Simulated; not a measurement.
# Collinear magnetic orders of Co2Ge

Wanted: the moments of Co2Ge and the energy of each order that was tried.

Calculated with an electronic-structure code; LDA; plane-wave spin-polarised DFT, collinear, default PAW files, self-consistent single point.

### Step 1. The starting structure

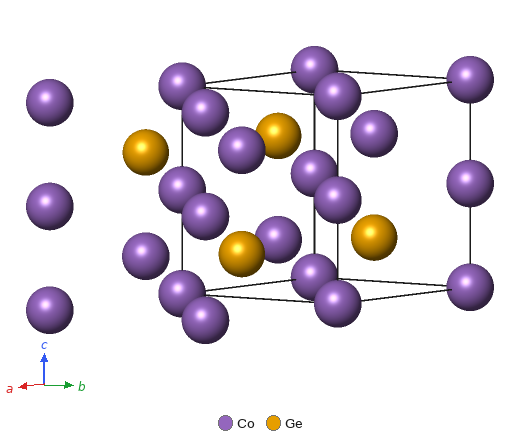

Start, viewed from a free direction; cobalt purple, germanium orange. 2×1×1 cells are drawn. Some periodic images of atoms are drawn too.

Structure file:

```cif
data_structure
_symmetry_space_group_name_H-M 'P6_3/mmc'
_symmetry_Int_Tables_number 194
_cell_length_a 4.0053
_cell_length_b 4.0053
_cell_length_c 5.0150
_cell_angle_alpha 90.000
_cell_angle_beta 90.000
_cell_angle_gamma 120.000
_cell_volume 69.67
loop_
_atom_site_label
_atom_site_type_symbol
_atom_site_symmetry_multiplicity
_atom_site_Wyckoff_symbol
_atom_site_fract_x
_atom_site_fract_y
_atom_site_fract_z
_atom_site_occupancy
Co1 Co 2 d 0.66667 0.33333 0.25000 1
Co2 Co 2 a 0.00000 0.00000 0.50000 1
Ge1 Ge 2 c 0.33333 0.66667 0.25000 1
```

### Step 2. Start 1: ferro ++++

A self-consistent run from these starting moments shows which magnetic state they lead to.

All moments start parallel, the simplest order.

Contents of input.yaml:

```yaml
crystal:
  lattice:
    - [4.0052799007, 0.0, 0.0]
    - [-2.0026399504, 3.4686741433, 0.0]
    - [0.0, 0.0, 5.015049]
  atoms:
    - { symbol: Co, position: [0.66666667, 0.33333333, 0.25], spin: 2.0 }
    - { symbol: Co, position: [0.0, 0.0, 0.5], spin: 2.0 }
    - { symbol: Co, position: [0.0, 0.0, 0.0], spin: 2.0 }
    - { symbol: Co, position: [0.33333333, 0.66666667, 0.75], spin: 2.0 }
    - { symbol: Ge, position: [0.33333333, 0.66666667, 0.25] }
    - { symbol: Ge, position: [0.66666667, 0.33333333, 0.75] }
magnetization:
  spin_polarized: true
kpoints:
  mp_grid: { grid: [12, 12, 8] }
hamiltonian:
  xc: lda
scf:
  occupations: { method: fermi_dirac, width: 0.1 }
  lower_state_search: "off"
checkpoint:
  write: ground.run
  compress: false
  write_wavefunctions: false
  write_every: 100000
```

Launch:

```bash
$ dft run input.yaml --threads 4 --pin off --max-ram 8192MiB --backend cpu --events-out ev --progress --plain --runs-dir out
```

Numbers of over 12 decimals in the logs are rounded to 6 here.

Output:

```text
Engine: dft, aarch64-unknown-linux-gnu
Pseudopotentials: kind: paw
Pseudopotential: Co, paw, valence charge 17, recommended cutoff 420 eV (normal), Co.paw
Pseudopotential: Ge, paw, valence charge 14, recommended cutoff 420 eV (normal), Ge.paw
Functional definition: SPW92
  exchange = slater_x
  correlation = pw_c
Crystal: 6 atoms, lattice volume = 69.674 Å³
Basis set: ecut = 420 eV, 1385 PW (Γ)
Bands: 63, of which v1, the nominal top of the filled ones, is band 48 counted from 1 (47 counted from 0)
Symmetry: 24 space group operations
Space group: P63/mmc (ITA 194), of the structure as read, at distance tolerance 4.1e-5 Å
Magnetic group: BNS 194.263 (UNI 1493), of the structure as read, at distance tolerance 4.1e-5 Å
k-points: 95 of 1152
Non-local potential: Co, projectors of the file, l = 0: 3, l = 1: 2, l = 2: 3, l = 3: 1
Non-local potential: Ge, projectors of the file, l = 0: 2, l = 1: 2, l = 2: 3, l = 3: 1
PAW form: soft (Blöchl's): semilocal exchange-correlation on the pseudo side does not see the compensation charge
PAW frozen core: Co, regenerated for the run's functional, and the local potential with it (the file was generated under x = pbe(κ = 0.804, μ = 0.219515), c = pbe(β = 0.066725))
PAW frozen core: Ge, regenerated for the run's functional, and the local potential with it (the file was generated under x = pbe(κ = 0.804, μ = 0.219515), c = pbe(β = 0.066725))
PAW one-centre angular grid: Co, 590 points (default); XC on 64 Gauss nodes
PAW one-centre angular grid: Ge, 590 points (default); XC on 64 Gauss nodes
Initial density: superposition of atomic densities (chi_scale 0.1, normalization cell)
Starting moments: Σ|m| = 8 μB on 4 of 6 sites
Initial wavefunctions: pseudopotential atomic-orbital guess
Functional: x = slater, c = lda
SCF iter   1: F=—  HF=-28683.517478 eV  |F-HF|=—  |Δ(HF+E_count)|=         —  Δρ=1.15e-1 (↑5.20e-2 ↓1.15e-1)  dr2=5.51e0  dr2_m=3.88e0  M=4.345 μB ∫|m|=4.774 μB  β_m=0.30  ethr=3.10e-3  ⟨swp⟩=5.6  Hψ=38325  notcnv=0  defer=134
preconditioner: auto → Kerker (q_TF=auto, 2.878 Å⁻¹)  [metal: Δε(μ)=0.000 eV  Ē_g=15.349 eV  σ=0.100 eV  W_gap=0.00  n_scr=22 (ndim 8)  ℏωp=35.6 eV  f_vac=0.000  D(μ)=9.25/eV (n_scr^D=132)]
spin=Collinear: Kerker preconditioning applied to the charge; magnetization (m = ρ↑ − ρ↓) channel mixes plain (no charge-response kernel on spin).
SCF iter   2: F=—  HF=-28683.560142 eV  |F-HF|=—  |Δ(HF+E_count)|=   4.27e-2  Δρ=1.02e-1 (↑7.85e-2 ↓1.02e-1)  dr2=9.37e0  dr2_m=2.74e0  M=3.964 μB ∫|m|=4.422 μB  β_m=0.30  ethr=3.10e-3  ⟨swp⟩=2.0  Hψ=17600  notcnv=0  defer=886
SCF iter   3: F=—  HF=-28683.503997 eV  |F-HF|=—  |Δ(HF+E_count)|=   5.61e-2  Δρ=8.12e-2 (↑5.18e-2 ↓8.12e-2)  dr2=3.93e0  dr2_m=1.94e0  M=3.845 μB ∫|m|=4.325 μB  β_m=0.30  ethr=3.10e-3  ⟨swp⟩=2.0  Hψ=14540  notcnv=0  defer=886
SCF iter   4: F=—  HF=-28683.341046 eV  |F-HF|=—  |Δ(HF+E_count)|=   1.63e-1  Δρ=4.40e-2 (↑4.40e-2 ↓4.18e-2)  dr2=3.36e-1  dr2_m=1.12e0  M=3.564 μB ∫|m|=4.035 μB  β_m=0.30  ethr=3.10e-3  ⟨swp⟩=2.0  Hψ=15455  notcnv=0  defer=820
SCF iter   5: F=—  HF=-28683.297919 eV  |F-HF|=—  |Δ(HF+E_count)|=   4.31e-2  Δρ=3.69e-2 (↑3.69e-2 ↓3.15e-2)  dr2=1.34e-1  dr2_m=7.15e-1  M=3.431 μB ∫|m|=3.890 μB  β_m=0.30  ethr=3.50e-4  ⟨swp⟩=2.3  Hψ=18927  notcnv=0  defer=816
SCF iter   6: F=—  HF=-28683.342896 eV  |F-HF|=—  |Δ(HF+E_count)|=   4.50e-2  Δρ=3.15e-2 (↑3.15e-2 ↓2.93e-2)  dr2=1.97e-2  dr2_m=5.86e-1  M=3.222 μB ∫|m|=3.677 μB  β_m=0.30  ethr=1.40e-4  ⟨swp⟩=1.5  Hψ=12813  notcnv=0  defer=803
SCF iter   7: F=—  HF=-28683.381530 eV  |F-HF|=—  |Δ(HF+E_count)|=   3.86e-2  Δρ=2.79e-2 (↑2.79e-2 ↓2.62e-2)  dr2=4.56e-3  dr2_m=4.66e-1  M=3.051 μB ∫|m|=3.496 μB  β_m=0.30  ethr=2.06e-5  ⟨swp⟩=2.6  Hψ=20706  notcnv=0  defer=803
SCF iter   8: F=—  HF=-28683.410437 eV  |F-HF|=—  |Δ(HF+E_count)|=   2.89e-2  Δρ=2.47e-2 (↑2.38e-2 ↓2.47e-2)  dr2=2.50e-3  dr2_m=3.75e-1  M=2.896 μB ∫|m|=3.330 μB  β_m=0.30  ethr=4.75e-6  ⟨swp⟩=2.4  Hψ=18567  notcnv=0  defer=803
SCF iter   9: F=—  HF=-28683.433785 eV  |F-HF|=—  |Δ(HF+E_count)|=   2.33e-2  Δρ=2.19e-2 (↑2.13e-2 ↓2.19e-2)  dr2=4.54e-4  dr2_m=2.99e-1  M=2.758 μB ∫|m|=3.178 μB  β_m=0.30  ethr=2.61e-6  ⟨swp⟩=2.0  Hψ=18791  notcnv=0  defer=799
SCF iter  10: F=—  HF=-28683.451911 eV  |F-HF|=—  |Δ(HF+E_count)|=   1.81e-2  Δρ=1.95e-2 (↑1.91e-2 ↓1.95e-2)  dr2=3.79e-4  dr2_m=2.38e-1  M=2.639 μB ∫|m|=3.043 μB  β_m=0.30  ethr=4.73e-7  ⟨swp⟩=2.0  Hψ=20484  notcnv=0  defer=799
[...]
spin-set hold released at iteration 10 (site moments contracting): the magnetisation degrees of freedom join the quasi-Newton model from the next iteration; the mixer history was flushed
[...]
SCF iter  20: F=—  HF=-28683.542592 eV  |F-HF|=—  |Δ(HF+E_count)|=   5.13e-4  Δρ=1.17e-3 (↑1.17e-3 ↓5.88e-4)  dr2=1.59e-3  dr2_m=8.35e-5  M=0.067 μB ∫|m|=0.079 μB  β_m=0.91  ethr=3.94e-7  ⟨swp⟩=2.2  Hψ=20863  notcnv=0  defer=830
SCF iter  21: F=—  HF=-28683.542681 eV  |F-HF|=—  |Δ(HF+E_count)|=   8.84e-5  Δρ=1.22e-3 (↑9.99e-4 ↓1.22e-3)  dr2=2.93e-3  dr2_m=8.66e-6  M=-0.021 μB ∫|m|=0.024 μB  β_m=0.79  ethr=3.94e-7  ⟨swp⟩=2.0  Hψ=17390  notcnv=0  defer=835
SCF iter  22: F=—  HF=-28683.542571 eV  |F-HF|=—  |Δ(HF+E_count)|=   1.09e-4  Δρ=3.09e-4 (↑3.09e-4 ↓2.52e-4)  dr2=9.85e-5  dr2_m=3.46e-6  M=0.024 μB ∫|m|=0.028 μB  β_m=0.69  ethr=3.94e-7  ⟨swp⟩=1.8  Hψ=15439  notcnv=0  defer=832
SCF iter  23: F=—  HF=-28683.542558 eV  |F-HF|=—  |Δ(HF+E_count)|=   1.38e-5  Δρ=1.49e-4 (↑1.49e-4 ↓1.28e-4)  dr2=3.60e-5  dr2_m=1.31e-6  M=0.013 μB ∫|m|=0.015 μB  β_m=0.73  ethr=1.03e-7  ⟨swp⟩=2.0  Hψ=13743  notcnv=0  defer=832
SCF iter  24: F=—  HF=-28683.542557 eV  |F-HF|=—  |Δ(HF+E_count)|=   5.15e-7  Δρ=3.68e-5 (↑3.68e-5 ↓3.41e-5)  dr2=2.37e-6  dr2_m=2.04e-7  M=0.007 μB ∫|m|=0.008 μB  β_m=0.81  ethr=3.74e-8  ⟨swp⟩=1.6  Hψ=12650  notcnv=0  defer=832
SCF iter  25: F=—  HF=-28683.542557 eV  |F-HF|=—  |Δ(HF+E_count)|=   2.32e-7  Δρ=2.77e-5 (↑2.77e-5 ↓2.44e-5)  dr2=1.54e-6  dr2_m=3.51e-8  M=0.003 μB ∫|m|=0.004 μB  β_m=0.83  ethr=2.47e-9  ⟨swp⟩=2.0  Hψ=14518  notcnv=0  defer=832
SCF iter  26: F=—  HF=-28683.542557 eV  |F-HF|=—  |Δ(HF+E_count)|=   1.35e-8  Δρ=1.42e-5 (↑1.38e-5 ↓1.42e-5)  dr2=4.60e-7  dr2_m=1.11e-9  M=0.000 μB ∫|m|=0.000 μB  β_m=0.81  ethr=1.61e-9  ⟨swp⟩=1.6  Hψ=12585  notcnv=0  defer=832
SCF iter  27: F=—  HF=-28683.542557 eV  |F-HF|=—  |Δ(HF+E_count)|=   5.05e-9  Δρ=1.15e-5 (↑1.15e-5 ↓1.09e-5)  dr2=2.85e-7  dr2_m=1.25e-10  M=-0.000 μB ∫|m|=0.000 μB  β_m=0.62  ethr=4.79e-10  ⟨swp⟩=1.1  Hψ=11142  notcnv=0  defer=832
SCF iter  28: F=—  HF=-28683.542557 eV  |F-HF|=—  |Δ(HF+E_count)|=   5.71e-9  Δρ=8.84e-6 (↑8.84e-6 ↓8.55e-6)  dr2=1.76e-7  dr2_m=3.77e-11  M=-0.000 μB ∫|m|=0.000 μB  β_m=0.80  ethr=2.97e-10  ⟨swp⟩=1.0  Hψ=11093  notcnv=0  defer=832
SCF iter  29: F=-28683.542557 eV  HF=-28683.542557 eV  |F-HF|=5.50e-9  |Δ(HF+E_count)|=   6.26e-9  Δρ=1.63e-6 (↑1.63e-6 ↓1.53e-6)  dr2=5.85e-9  dr2_m=5.86e-12  M=-0.000 μB ∫|m|=0.000 μB  ethr=1.04e-10  ⟨swp⟩=1.0  Hψ=23823  notcnv=0
WARN: the starting moments were not kept: the SCF closed with an absolute magnetisation of 2.0e-5 μB, where they sum to 8 μB in size (4 sites). That is at most 0.1 of that sum. Measured as dr2_m measures the in/out step, that magnetisation stands 3.8e-10 eV from none, at or under the dr2_threshold of 1.0e-7 eV: it is no larger than a step whose dr2_m would equal this threshold. The system may hold no moment; this SCF [...]
SCF 1 converged in 29 iterations: F = -28683.542557 eV  dr2 = 5.85e-9
  greatest PAW one-centre occupation: 1.002 electrons in one spin orbital (limit 2), on the Co atom at site 3 (counted from 0), in its partial waves of l = 1
SCF converged after 29 iterations
Magnetization: -0.0000 μB (48.0000 up, 48.0000 down)
Absolute magnetization: 0.0000 μB (∫|ρ↑−ρ↓|, with the PAW one-centre terms)
Spin contamination: 0.0000 ħ² per cell (⟨S²⟩ above its minimum at these occupations)
Per-site moments (μB) at R_I (Å): [(-6.395760769110309e-7, 0.953885), (-8.585370452982534e-6, 1.03435385625), (-8.585370452912107e-6, 1.03435385625), (-6.395760769677064e-7, 0.953885), (1.9624822862954006e-7, 0.953885), (1.9624822866591282e-7, 0.953885)]
Free energy (F): -28683.542557 eV
Harris-Foulkes:  -28683.542557 eV  (|F-HF|=5.50e-9)
Internal energy: -28683.297890 eV  (E = F + TS)
E sigma→0 (E₀):  -28683.420224 eV
Entropy (-TS):   -0.244667 eV (-40.778 meV/atom)
Fermi energy:    17.505395 eV
--- Per-component energies (eV) ---
  E_band       = -1063.891149
  E_kinetic    = 2049.645045
  E_local      = -15366.353351  (includes V_loc(G=0)·N_el)
  E_nonlocal   = 2701.299476
  E_hartree    = 6559.345450
  E_xc         = -782.867777
  E_vxc        = -951.516449  (∫ρ·V_xc dr)
  E_paw        = -9706.608231  (= ΣΔE_a)
  E_vpaw       = -2615.657275  (= ΣTr[D̂ρ^β])
  E_aug_tail   = 0.000619  (compensation charges beyond the density's cutoff)
  E_ewald      = -14143.248777
  E_core_change = 5.489655  (= ΣΔE_core)
  E_smearing   = -0.244667  (= −TS)
  E_closure    = 0.000000  (closes the sum)
  Σ components = -28683.542557   (vs F -28683.542557, Δ=0.00e0)
```

Wall time 26 s (4 threads of Arm Neoverse V2, shared host); peak memory 0.79 GiB; 1.7 min of CPU time.

Reading the cycles: dr2 is the Hartree energy of the density residual (eV), the measure of convergence; HF is the Harris–Foulkes estimate of the energy, which meets the free energy F at convergence.

The site moment vanishes on all atoms.

The run ends non-magnetic by the rule used here (no moment over 0.15 μB; the largest is 0.000).

### Step 3. Run 2 (antiferro ++−−)

Now an order with opposed moments, at the same cutoff and smearing.

input.yaml, the sections that differ from step 2:

```yaml
crystal:
  lattice:
    - [4.0052799007, 0.0, 0.0]
    - [-2.0026399504, 3.4686741433, 0.0]
    - [0.0, 0.0, 5.015049]
  atoms:
    - { symbol: Co, position: [0.66666667, 0.33333333, 0.25], spin: 2.0 }
    - { symbol: Co, position: [0.0, 0.0, 0.5], spin: 2.0 }
    - { symbol: Co, position: [0.0, 0.0, 0.0], spin: -2.0 }
    - { symbol: Co, position: [0.33333333, 0.66666667, 0.75], spin: -2.0 }
    - { symbol: Ge, position: [0.33333333, 0.66666667, 0.25] }
    - { symbol: Ge, position: [0.66666667, 0.33333333, 0.75] }
# magnetization, kpoints, hamiltonian, scf, checkpoint: as in step 2
```

Output:

```text
[...]
Crystal: 6 atoms, lattice volume = 69.674 Å³
Basis set: ecut = 420 eV, 1385 PW (Γ)
Bands: 63, of which v1, the nominal top of the filled ones, is band 48 counted from 1 (47 counted from 0)
Symmetry: 6 space group operations
[...]
k-points: 131 of 1152 (time reversal used)
[...]
Starting moments: Σ|m| = 8 μB on 4 of 6 sites
Starting magnetic order: altermagnet, g-wave, bulk spin-momentum locking; spin-degenerate planes through Γ normal to [0 0 1], [1 -1 0], [1 2 0], [2 1 0] of the run's lattice
[...]
SCF iter   1: F=—  HF=-28683.390733 eV  |F-HF|=—  |Δ(HF+E_count)|=         —  Δρ=9.14e-2 (↑9.13e-2 ↓9.14e-2)  dr2=4.67e0  dr2_m=4.34e0  M=-0.000 μB ∫|m|=4.429 μB  β_m=0.30  ethr=3.10e-3  ⟨swp⟩=5.1  Hψ=51972  notcnv=0  defer=533
[...]
SCF iter  34: F=-28683.542557 eV  HF=-28683.542557 eV  |F-HF|=2.07e-9  |Δ(HF+E_count)|=  3.06e-10  Δρ=1.05e-6 (↑1.05e-6 ↓1.05e-6)  dr2=2.17e-9  dr2_m=8.92e-11  M=0.000 μB ∫|m|=0.000 μB  ethr=1.23e-11  ⟨swp⟩=1.0  Hψ=32866  notcnv=0
[...]
SCF 1 converged in 34 iterations: F = -28683.542557 eV  dr2 = 2.17e-9
[...]
SCF converged after 34 iterations
Magnetization: 0.0001 μB (48.0000 up, 48.0000 down)
Absolute magnetization: 0.0001 μB (∫|ρ↑−ρ↓|, with the PAW one-centre terms)
[...]
Per-site moments (μB) at R_I (Å): [(2.652832677683854e-5, 0.953885), (3.882814119927364e-5, 1.03435385625), (2.6414661995834684e-5, 1.03435385625), (1.0385911246163262e-5, 0.953885), (-1.1423467339079673e-6, 0.953885), (-8.620950035164288e-7, 0.953885)]
Free energy (F): -28683.542557 eV
[...]
Internal energy: -28683.297889 eV  (E = F + TS)
E sigma→0 (E₀):  -28683.420223 eV
Entropy (-TS):   -0.244668 eV (-40.778 meV/atom)
Fermi energy:    17.505399 eV
[...]
```

It took 80 s on 4 threads; peak memory 0.97 GiB; 5.2 min of CPU time.

The site moment vanishes on all atoms.

The run ends non-magnetic by the rule used here (no moment over 0.15 μB; the largest is 0.000).

### Step 4. Summary of results

```yaml
lowest_state_found: non-magnetic
starts_that_kept_a_moment: 0 of 2
```

None of the 2 starts keeps a moment, so these runs find no magnetism at this level; orders in larger cells may still exist. The runs' energies spread over under 0.001 meV an atom.

Caveats: Only free energies at a smearing of 0.1 eV are compared; with states at the Fermi level the differences shift at zero width. Only 1 distinct collinear end states were compared; further patterns, canted and longer-period orders are not in the ranking. The cell is a computed entry of a database, at its computed volume; whether it is the phase that this substance takes at low temperature was not checked, so the results belong to this structure alone. The program's own search for lower states was off in the run that this rests on.

[Logs and program files are shortened in this print: banners, set-up blocks, solver, clock and traceback lines can be left out without a mark of their own.]

[Logs are printed without paths, hosts, clocks, repeated set-up lines and the standing remarks that a program may print on its own settings, such as how far it seeks lower states.]

[Hosts, paths, dates, database ids (printed as entryN), source tags and the programs' standing remarks are cut or masked in the printed files.]

[Where a cell is said to come from a database of computed structures, the database is the Materials Project.]
